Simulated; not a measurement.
# Mg on the Si site in Si₃N₄: how the atoms around it move

Mg on the Si site in Si₃N₄, a crystal with space group P6₃/m: charge state +1, in a supercell of 126 atoms whose total spin moment was set to 3 μB. The atoms were relaxed with PBEsol.

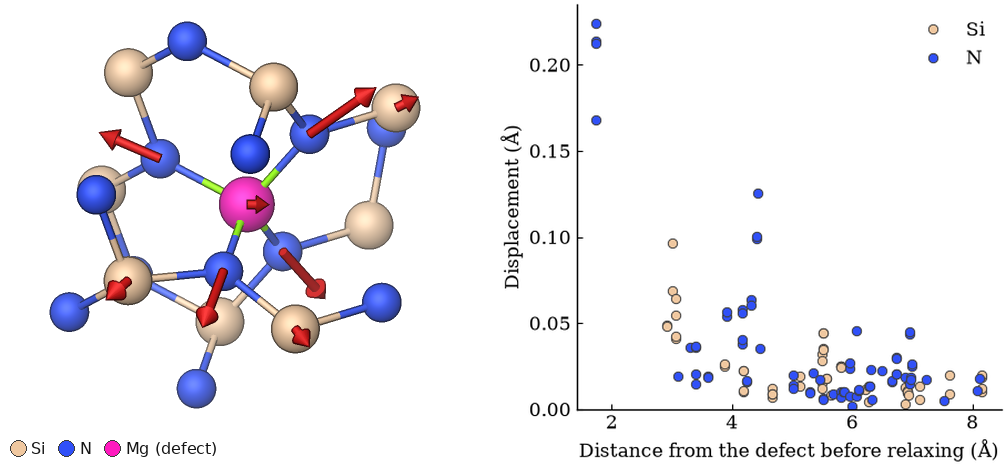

Left: the surroundings of the defect before relaxing, with arrows 7 times as long as the displacements. Right: how far each other atom moves.

The nearest neighbours of the Mg atom are four N. Their distance from it grows from 1.74 to 1.94 Å on average. The largest displacement of another atom is 0.22 Å; beyond 4.4 Å, half the shortest distance between a defect and its periodic image, no atom moves by more than 0.13 Å.

Measured cost: 11 min on 4 threads of Arm Neoverse V1, shared host (relaxation of atoms, PBEsol, spin-polarised, MgSi53N72, 126 atoms, charge +1, k-mesh 1×1×1, cutoff 420 eV).
